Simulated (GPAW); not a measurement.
# Br K ELNES/XANES of CsBr (Pm-3m) from DFT, part 2 of 3

Aim: the dependence of the Br K near-edge features of CsBr (Pm-3m) on volume.

GPAW 26.7.0; X-ray absorption from dipole matrix elements to empty bands, plane-wave PAW PBE.

So far. Step 2 (Ground state of the crystal): The mesh shows a gap of 4.53 eV, so the hole is first treated in a charged cell, without the excited electron.

The database entry behind the starting cell differs from later determinations by our own check (0.1 to 0.3 % short, probably kX units), so it need not match the best structure at ambient conditions.

## 4. Spectrum with FCH, Br atom 2

The holes are 6.1 Å apart. In GPAW the data set carries the hole's charge, so charge=0 means a charged cell and charge=-1 a neutral one. The excited electron is left out and a uniform background balances the charge. After the field has converged, empty bands are computed with the density fixed and the dipole matrix elements are summed.

The absorber has 8 Cs at 3.71 Å (cubic, site symmetry m-3m).

Contents of xas.py:

```python
import numpy as np
from ase import Atoms
from ase.parallel import parprint, paropen
from gpaw import GPAW, PW, FermiDirac, Mixer, MixerDif, setup_paths
from gpaw.test import gen
setup_paths.insert(0, '.')
gen('Br', name='fch1s', xcname='PBE', corehole=(1, 0, 1), write_xml=True)
from gpaw.mpi import world
world.barrier()

atoms = Atoms('Cs2Br2',
    cell=[[4.286, 0, 4.286],
     [0, 4.286, 4.286],
     [-4.286, 0, 4.286]],
    scaled_positions=[[0, 0, 0],
     [0.5, 0, 0.5],
     [0.25, 0.5, 0.75],
     [0.75, 0.5, 0.25]],
    pbc=True)
atoms.calc = calc = GPAW(legacy_gpaw=True, mode=PW(430), xc='PBE', setups={2: 'fch1s'},
    kpts={'size': (4, 4, 4), 'gamma': True}, occupations=FermiDirac(0.02),
    charge=0, mixer=Mixer(0.1, 5, 50), maxiter=150,
    convergence={'density': 0.0001}, txt='scf.txt')
energy = atoms.get_potential_energy() + calc.get_reference_energy()
ef = calc.get_fermi_level()
out = dict(energy=energy, fermi=ef, forces=atoms.get_forces().tolist())
parprint(f'all-electron energy {energy:.4f} eV, Fermi level {ef:.4f} eV')
ev = np.array([[calc.get_eigenvalues(k, s) for k in range(len(calc.get_ibz_k_points()))] for s in range(calc.get_number_of_spins())])
out['homo'], out['lumo'], out['counts'] = ev[ev < ef].max(), ev[ev > ef].min(), sorted(set((ev < ef).sum((0, 2)).tolist()))
out['filled'] = (ev[:, 0] < ef).sum(1).tolist()

from ase.units import Ha
from gpaw.xas import dipole_matrix_elements
nb = int(calc.get_number_of_electrons() / 2) + 97
top, nb = nb, nb + 8 + nb // 12
nscf = calc.fixed_density(kpts={'size': (5, 5, 5), 'gamma': True}, nbands=nb,
    convergence={'bands': top, 'eigenstates': 1e-5}, maxiter=60, txt='nscf.txt')
cell = atoms.cell.array
ops = [cell.T @ U.T @ np.linalg.inv(cell.T) for U in nscf.wfs.kd.symmetry.op_scc]
filled = [16]  # bands filled in the ground state, by spin
E = np.arange(-6, 34, 0.1)
fwhm = np.interp(E, [4, 25], [2.52, 3.5])
Y, X, zero, highest = 0, 0, 1e9, 1e9
for spin in range(nscf.get_number_of_spins()):
    wfs = nscf.wfs
    A = dipole_matrix_elements(wfs.setups[2])
    eps = np.zeros((wfs.kd.nibzkpts, nb))
    d = np.zeros((3, A.shape[1], wfs.kd.nibzkpts, nb), complex)
    for kpt in wfs.kpt_u:
        if kpt.s == spin and 2 in kpt.P_ani:
            eps[kpt.k] = kpt.eps_n * Ha
            d[:, :, kpt.k] = (kpt.weight * wfs.nspins / 2) ** 0.5 * np.inner(A, kpt.P_ani[2])
    world.sum(eps)
    world.sum(d)
    T = np.einsum('amkn,bmkn->abkn', d, d.conj()).real
    T = sum(np.einsum('ai,ijkn,bj->abkn', R, T, R) for R in ops) / len(ops)
    empty = np.ones_like(eps, bool) & (np.arange(nb) >= filled[spin])
    zero, highest = min(zero, eps[empty].min()), min(highest, eps[:, top - 1].min())
    lines = [(eps, T, empty)] if spin == 0 else lines + [(eps, T, empty)]
for eps, T, empty in lines:
    f = np.einsum('aakn->akn', T).reshape(3, -1)
    x = eps.ravel() - zero
    w = np.interp(x, E, fwhm) / 2.35482
    g = np.exp(-0.5 * ((E[:, None] - x) / w) ** 2) / (w * (2 * np.pi) ** 0.5)
    Y = Y + (f * empty.ravel()) @ g.T
    X = X + (f * ~empty.ravel()) @ g.T
out.update(E=E.round(2).tolist(), xas=Y.tolist(), xes=X.tolist(), zero=zero, valid=highest - zero, nk=len(eps), nb=nb)
for i in range(0, len(E), 10):
    parprint(f'{E[i]:7.2f}', *(f'{v:10.3e}' for v in Y[:, i]))
import json
with paropen('out.json', 'w') as f:
    json.dump(out, f)
```

On the command line:

```console
> OMP_NUM_THREADS=1 mpirun -n 2 gpaw python xas.py
```

Numbers of over 12 decimals in the logs are rounded to 6 here.

Output:

```text
Input parameters:
  convergence: {density: 0.0001}
  kpts: {gamma: True,
         size: (4, 4, 4)}
  maxiter: 150
  mixer: {backend: pulay,
          beta: 0.1,
          method: separate,
          nmaxold: 5,
          weight: 50}
  mode: {ecut: 430.0,
         name: pw}
  occupations: {fixmagmom: False,
                name: fermi-dirac,
                width: 0.02}
  setups: {2: fch1s}
  xc: PBE

Initialize ...

[... PAW data sets ...]

Reference energy: -551882.406490  # eV

Spin-paired calculation

[... convergence settings ...]
Symmetries present (total): 24
  [... symmetry matrices ...]

64 k-points: 4 x 4 x 4 Monkhorst-Pack grid + [1/8,1/8,1/8]
8 k-points in the irreducible part of the Brillouin zone
       k-points in crystal coordinates                weights
   0:     0.00000000    0.00000000    0.00000000          1/64
   1:     0.25000000    0.25000000    0.00000000          8/64
   2:     0.25000000    0.25000000    0.25000000          6/64
   3:     0.50000000    0.25000000    0.00000000         12/64
   4:     0.50000000    0.25000000    0.50000000          6/64
   5:     0.50000000    0.50000000    0.00000000          4/64
   6:     0.50000000    0.50000000    0.25000000         24/64
   7:     0.50000000    0.50000000    0.50000000          3/64

Wave functions: Plane wave expansion
  Cutoff energy: 430.000 eV
  Number of coefficients (min, max): 3143, 3250
  Pulay-stress correction: 0.000000 eV/Ang^3 (de/decut=0.000000)
  Using FFTW library
  Wavefunction extrapolation:
    Improved wavefunction reuse through dual PAW basis

Occupation numbers: Fermi-Dirac:
  width: 0.0200  # eV

Eigensolver
   Davidson(niter=2)

Densities:
  Coarse grid: 30*30*30 grid
  Fine grid: 60*60*60 grid
  Total Charge: 1.000000

Density mixing:
  Method: separate
  Backend: pulay
  Linear mixing parameter: 0.1
  old densities: 5
  Width of damping distribution: 1.1
  Damping of long wavelength oscillations: 50

[... Hamiltonian set-up ...]
Number of atoms: 4
Number of atomic orbitals: 18
Number of bands in calculation: 18
Number of valence electrons: 32
Bands to converge: occupied

... initialized

Initializing position-dependent things.

Density initialized from atomic densities
Creating initial wave functions:
  18 bands from LCAO basis set

         Br        Br

            Cs

            Cs

Atomic positions and initial magnetic moments

Positions:
   0 Cs     0.000000    0.000000    0.000000    ( 0.0000,  0.0000,  0.0000)
   1 Cs     0.000000    0.000000    4.286000    ( 0.0000,  0.0000,  0.0000)
   2 Br    -2.143000    2.143000    6.429000    ( 0.0000,  0.0000,  0.0000)
   3 Br     2.143000    2.143000    6.429000    ( 0.0000,  0.0000,  0.0000)

Unit cell:
           periodic     x           y           z      points  spacing
  1. axis:    yes    4.286000    0.000000    4.286000    30     0.1650
  2. axis:    yes    0.000000    4.286000    4.286000    30     0.1429
  3. axis:    yes   -4.286000    0.000000    4.286000    30     0.1650

  Lengths:   6.061319   6.061319   6.061319
  Angles:   60.000000  90.000000  60.000000

Effective grid spacing dv^(1/3) = 0.1800

iter:   1   -30.317815
iter:   2   -29.332493   -2.29  -1.03
iter:   3   -27.216441   -1.17  -1.10
iter:   4   -27.239120   -2.98  -1.48
iter:   5   -27.171281   -2.54  -1.56
iter:   6   -27.155677   -3.55  -2.02
iter:   7   -27.144782   -3.27  -2.15
iter:   8   -27.144681c  -4.25  -2.21
iter:   9   -27.144319c  -4.78  -2.82
iter:  10   -27.146400c  -3.97  -2.73
iter:  11   -27.144544c  -4.40  -2.55
iter:  12   -27.144531c  -5.42  -3.31
iter:  13   -27.144551c  -5.78  -3.44
iter:  14   -27.144531c  -6.31  -3.37
iter:  15   -27.144527c  -6.33  -3.62
iter:  16   -27.144524c  -7.12  -3.80
iter:  17   -27.144524c  -7.46c -4.09c

Converged after 17 iterations.

Dipole moment: (-0.776670, -0.000000, 0.000000) |e|*Ang

Energy contributions relative to reference atoms: (reference = -551882.406490)

Kinetic:         +4.087810
Potential:      -18.310848
External:        +0.000000
XC:             -12.703187
Entropy (-ST):   -0.000000
Local:           -0.218299
SIC:             +0.000000
--------------------------
Free energy:    -27.144524
Extrapolated:   -27.144524

Showing only first 2 kpts
 Kpt  Band  Eigenvalues  Occupancy
  0    14      2.32490    2.00000
  0    15      2.32490    2.00000
  0    16      6.84760    0.00000
  0    17     10.42297    0.00000

  1    14      2.33446    2.00000
  1    15      2.33446    2.00000
  1    16      7.73571    0.00000
[...]
Fermi level: 4.25079

Gap: 4.347 eV
Transition (v -> c):
  (s=0, k=7, n=15, [0.50, 0.50, 0.50]) -> (s=0, k=0, n=16, [0.00, 0.00, 0.00])
Direct/indirect transitions are different
Direct gap: 4.523 eV
Transition at: (s=0, k=0, n=15, [0.00, 0.00, 0.00])

Forces in eV/Ang:
  0 Cs   -0.00000   -0.00000   -0.00000
  1 Cs    0.00000    0.00000   -0.00000
  2 Br   -0.00000    0.00000   -0.00000
  3 Br   -0.00000   -0.00000   -0.00000
Scalar-relativistic atomic PBE calculation for Br (Bromine, Z=35)
Core hole in 1s state (1s occupation: 1.0)
600 radial gridpoints.
|------------------------------------------------|
|------------------------------------------------|
[... the atom generator's iteration count ...]

Energy contributions:
-------------------------
Kinetic:    +2146.133069
XC:           -81.240273
Potential:  -4173.569132
-------------------------
Total:      -2108.676336

state      eigenvalue         ekin         rmax
-----------------------------------------------
1s^1.0 :  -505.030506   633.827042        0.028
2s^2.0 :   -67.688277   127.898969        0.156
2p^6.0 :   -60.887224   125.678117        0.124
3s^2.0 :    -9.946499    31.095778        0.472
3p^6.0 :    -7.598911    28.722583        0.464
3d^10.0:    -3.456747    23.929119        0.411
4s^2.0 :    -1.228666     5.087703        1.343
4p^5.0 :    -0.719928     3.689148        1.520
-----------------------------------------------
(units: Bohr and Hartree)

Generating PAW setup
Kinetic energy of the core from tauc = 2143.050919599077
Cutoffs:
rc(s)=2.100
rc(p)=2.100
rc(d)=2.100
rc(vbar)=1.890
rc(comp)=2.100
rc(nct)=2.100

Kinetic energy of the core states: 2117.511921
Charge: 1.0
Core electrons: 27.0
Valence electrons: 7.0
Pseudo-core charge: 0.189165
Shape function alpha=2.268
Pseudo-electron charge 7.724433
state    eigenvalue         norm
--------------------------------
4s(2) :    -1.228666     1.298287
*s    :    -0.228666
4p(5) :    -0.719928     0.987739
*p    :     0.280072
*d    :     0.000000
--------------------------------

Diagonalizing with gridspacing h=0.050

state   all-electron     PAW
-------------------------------
4s:      -1.228666    -1.229545
4p:      -0.719928    -0.720459
*d:                   -0.136711
*f:                   -0.017087
-------------------------------
all-electron energy -551909.5510 eV, Fermi level 4.2508 eV
[...]
31.00  6.843e-08  6.843e-08  6.843e-08
  32.00  6.299e-08  6.299e-08  6.299e-08
  33.00  6.099e-08  6.099e-08  6.099e-08
```

Run time: 48 s. Hardware: 2 MPI ranks of Arm Neoverse V2, shared host; peak memory 0.27 GiB; 96 s of CPU time.

The Br K spectrum, Br atom 2, full core hole (charged cell) (energy from the lowest empty level; intensity scaled to a mean of 1 over the first 20 eV):

```
E (eV)  intensity
  -2.0       0.00
  -0.5       0.05
   1.0       0.42
   2.5       1.26
   4.0       1.67
   5.5       0.92
   7.0       0.64
   8.5       0.80
  10.0       0.87
  11.5       0.95
  13.0       1.02
  14.5       1.19
  16.0       1.24
  17.5       1.11
  19.0       1.02
  20.5       1.01
  22.0       1.10
  23.5       1.18
  25.0       1.18
  26.5       1.20
  28.0       1.28
  29.5       1.21
```

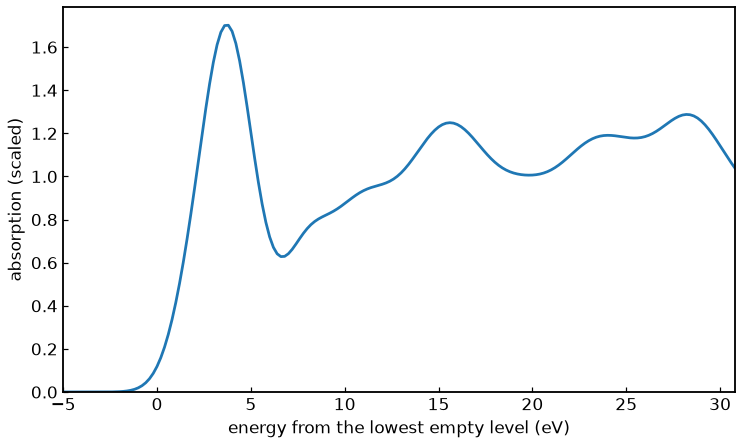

The Br K edge, Br atom 2, full core hole (charged cell): main maxima at 3.8, 15.6 and 28.2 eV.

Main maxima below 30 eV (height): 3.8 eV (1.70), 15.6 eV (1.25) and 28.2 eV (1.29). A K edge sees empty p states on the absorber.

The energy difference (zero at 13514 eV) isn't read as a photon energy: for so heavy an absorber the terms left out (the hole's spin, the functional's error) amount to tens of eV or more.

## 5. Supercell without a hole, the energy reference

The cell changes for the next run, so it gets a reference energy of its own.

The cell differs from the one that the last finished run ended in (a 6.061 → 5.874 Å, b 6.061 → 5.874 Å, c 6.061 → 5.874 Å).

Contents of scf.py:

```python
import numpy as np
from ase import Atoms
from ase.parallel import parprint, paropen
from gpaw import GPAW, PW, FermiDirac, Mixer, MixerDif, setup_paths
from gpaw.test import gen
setup_paths.insert(0, '.')
gen('Br', name='nch1s', xcname='PBE', corehole=(1, 0, 0), write_xml=True)
from gpaw.mpi import world
world.barrier()

atoms = Atoms('Cs2Br2',
    cell=[[4.15335734, 0, 4.15335734],
     [0, 4.15335734, 4.15335734],
     [-4.15335734, 0, 4.15335734]],
    scaled_positions=[[0, 0, 0],
     [0.5, 0, 0.5],
     [0.25, 0.5, 0.75],
     [0.75, 0.5, 0.25]],
    pbc=True)
atoms.calc = calc = GPAW(legacy_gpaw=True, mode=PW(430), xc='PBE', setups={2: 'nch1s'},
    kpts={'size': (4, 4, 4), 'gamma': True}, occupations=FermiDirac(0.02),
    charge=0, mixer=Mixer(0.1, 5, 50), maxiter=150,
    convergence={'density': 0.0001}, txt='scf.txt')
energy = atoms.get_potential_energy() + calc.get_reference_energy()
ef = calc.get_fermi_level()
out = dict(energy=energy, fermi=ef, forces=atoms.get_forces().tolist())
parprint(f'all-electron energy {energy:.4f} eV, Fermi level {ef:.4f} eV')
ev = np.array([[calc.get_eigenvalues(k, s) for k in range(len(calc.get_ibz_k_points()))] for s in range(calc.get_number_of_spins())])
out['homo'], out['lumo'], out['counts'] = ev[ev < ef].max(), ev[ev > ef].min(), sorted(set((ev < ef).sum((0, 2)).tolist()))
out['filled'] = (ev[:, 0] < ef).sum(1).tolist()
import json
with paropen('out.json', 'w') as f:
    json.dump(out, f)
```

On the command line:

```console
> OMP_NUM_THREADS=1 mpirun -n 2 gpaw python scf.py
```

Output:

```text
Input parameters:
  convergence: {density: 0.0001}
  kpts: {gamma: True,
         size: (4, 4, 4)}
  maxiter: 150
  mixer: {backend: pulay,
          beta: 0.1,
          method: separate,
          nmaxold: 5,
          weight: 50}
  mode: {ecut: 430.0,
         name: pw}
  occupations: {fixmagmom: False,
                name: fermi-dirac,
                width: 0.02}
  setups: {2: nch1s}
  xc: PBE

Initialize ...

[...]
4s(2) :    -0.739423     1.281786
*s    :     0.260577
4p(5) :    -0.288869     1.012387
*p    :     0.711131
*d    :     0.000000
--------------------------------

Diagonalizing with gridspacing h=0.050

state   all-electron     PAW
-------------------------------
4s:      -0.739423    -0.739830
4p:      -0.288869    -0.289260
*d:                    0.042394
*f:                    0.074501
-------------------------------
all-electron energy -565416.3901 eV, Fermi level 5.0719 eV
[key lines of the parts left out:]
Converged after 16 iterations.
Dipole moment: (-0.000000, -0.000000, 0.000000) |e|*Ang
Free energy:    -11.740839
Fermi level: 5.07194
```

Run time: 8.6 s. Hardware: 2 MPI ranks; peak memory 0.2 GiB.

Reference energy: -565416.390 eV with the cores included.

## 6. Spectrum with FCH, Br atom 2

Shorter bonds are expected to push antibonding states and scattering resonances up, and longer ones down; the cell is scaled to test that.

Changed against the first core-hole run: volume scale from 1 to 0.91.

Changes to xas.py since step 4:

```diff
@@ -11,5 +11,5 @@
 atoms = Atoms('Cs2Br2',
-    cell=[[4.286, 0, 4.286],
-     [0, 4.286, 4.286],
-     [-4.286, 0, 4.286]],
+    cell=[[4.15335734, 0, 4.15335734],
+     [0, 4.15335734, 4.15335734],
+     [-4.15335734, 0, 4.15335734]],
     scaled_positions=[[0, 0, 0],
@@ -33,3 +33,3 @@
 from gpaw.xas import dipole_matrix_elements
-nb = int(calc.get_number_of_electrons() / 2) + 97
+nb = int(calc.get_number_of_electrons() / 2) + 88
 top, nb = nb, nb + 8 + nb // 12
```

On the command line:

```console
> OMP_NUM_THREADS=1 mpirun -n 2 gpaw python xas.py
```

Output:

```text
Input parameters:
  convergence: {density: 0.0001}
  kpts: {gamma: True,
         size: (4, 4, 4)}
  maxiter: 150
  mixer: {backend: pulay,
          beta: 0.1,
          method: separate,
          nmaxold: 5,
          weight: 50}
  mode: {ecut: 430.0,
         name: pw}
  occupations: {fixmagmom: False,
                name: fermi-dirac,
                width: 0.02}
  setups: {2: fch1s}
  xc: PBE

Initialize ...

[...]
*p    :     0.280072
*d    :     0.000000
--------------------------------

Diagonalizing with gridspacing h=0.050

state   all-electron     PAW
-------------------------------
4s:      -1.228666    -1.229545
4p:      -0.719928    -0.720459
*d:                   -0.136711
*f:                   -0.017087
-------------------------------
all-electron energy -551910.0915 eV, Fermi level 5.2302 eV
[...]
32.00  7.721e-08  7.721e-08  7.721e-08
  33.00  6.899e-08  6.899e-08  6.899e-08
[key lines of the parts left out:]
Converged after 18 iterations.
Dipole moment: (-0.700825, -0.000000, 0.000000) |e|*Ang
Free energy:    -27.684964
Fermi level: 5.23017
```

Run time: 42 s. Hardware: 2 MPI ranks; peak memory 0.26 GiB.

```csv
E (eV),first run,this run
-2.0,0.00,0.00
-1.0,0.02,0.03
0.0,0.12,0.15
1.0,0.42,0.47
2.0,0.95,1.01
3.0,1.53,1.57
4.0,1.67,1.69
5.0,1.20,1.25
6.0,0.72,0.78
7.0,0.64,0.66
8.0,0.76,0.77
9.0,0.82,0.84
10.0,0.87,0.89
11.0,0.93,0.95
12.0,0.96,0.96
13.0,1.02,0.95
14.0,1.13,0.99
15.0,1.23,1.09
16.0,1.24,1.16
17.0,1.16,1.17
18.0,1.07,1.11
19.0,1.02,1.03
20.0,1.01,0.99
21.0,1.03,0.99
22.0,1.10,1.02
23.0,1.17,1.08
24.0,1.19,1.15
25.0,1.18,1.17
26.0,1.18,1.14
27.0,1.23,1.12
28.0,1.28,1.13
29.0,1.26,1.21
30.0,1.14,1.26
```

The scaled spectrum changes by 6 % r.m.s. The highest intensity below 24 eV goes from 3.8 eV (1.70) to 3.6 eV (1.72).

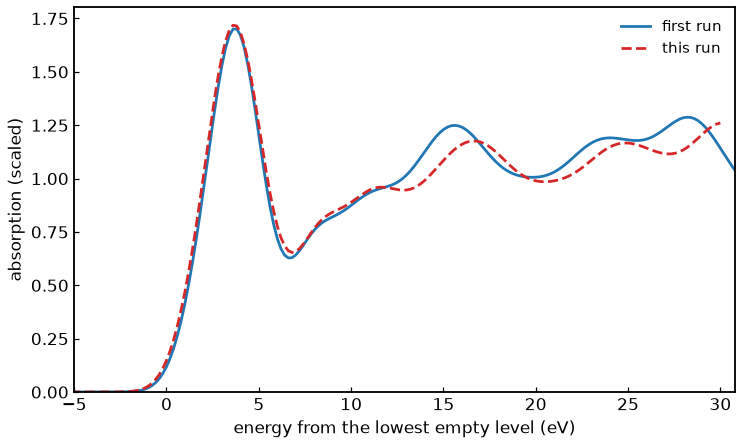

The effect of the change (volume scale from 1 to 0.91).

The photon energy of the zero moves by +0.40 eV.

## 7. Supercell without a hole, the energy reference

The cell changes for the next run, so it gets a reference energy of its own.

The cell differs from the one that the last finished run ended in (a 5.874 → 6.121 Å, b 5.874 → 6.121 Å, c 5.874 → 6.121 Å).

Changes to scf.py since step 5:

```diff
@@ -11,5 +11,5 @@
 atoms = Atoms('Cs2Br2',
-    cell=[[4.15335734, 0, 4.15335734],
-     [0, 4.15335734, 4.15335734],
-     [-4.15335734, 0, 4.15335734]],
+    cell=[[4.3284384, 0, 4.3284384],
+     [0, 4.3284384, 4.3284384],
+     [-4.3284384, 0, 4.3284384]],
     scaled_positions=[[0, 0, 0],
```

On the command line:

```console
> OMP_NUM_THREADS=1 mpirun -n 2 gpaw python scf.py
```

Output:

```text
Input parameters:
  convergence: {density: 0.0001}
  kpts: {gamma: True,
         size: (4, 4, 4)}
  maxiter: 150
  mixer: {backend: pulay,
          beta: 0.1,
          method: separate,
          nmaxold: 5,
          weight: 50}
  mode: {ecut: 430.0,
         name: pw}
  occupations: {fixmagmom: False,
                name: fermi-dirac,
                width: 0.02}
  setups: {2: nch1s}
  xc: PBE

Initialize ...

[...]
4s(2) :    -0.739423     1.281786
*s    :     0.260577
4p(5) :    -0.288869     1.012387
*p    :     0.711131
*d    :     0.000000
--------------------------------

Diagonalizing with gridspacing h=0.050

state   all-electron     PAW
-------------------------------
4s:      -0.739423    -0.739830
4p:      -0.288869    -0.289260
*d:                    0.042394
*f:                    0.074501
-------------------------------
all-electron energy -565416.5980 eV, Fermi level 3.7532 eV
[key lines of the parts left out:]
Converged after 17 iterations.
Dipole moment: (-0.000000, 0.000000, 0.000000) |e|*Ang
Free energy:    -11.948648
Fermi level: 3.75320
```

Run time: 9.1 s. Hardware: 2 MPI ranks; peak memory 0.2 GiB.

Reference energy: -565416.598 eV with the cores included.

[end of part 2 of 3]

[Banner, clock and machine lines of the logs are left out without a mark of their own.]

[Logs are printed without paths, hosts, clocks, repeated set-up lines and the standing remarks that a program may print on its own settings, such as how far it seeks lower states.]

[Hosts, paths, dates, database ids (printed as entryN), source tags and the programs' standing remarks are cut or masked in the printed files.]

[Lists of maxima count a maximum above −3 eV only where it reaches 4 % of the highest in the window and stands out from its surroundings by 2 % of it (1.5 % where it reaches 55 %); shoulders and weaker maxima are passed over, and of the rest the first, up to two pre-edge ones and the few strongest are named.]
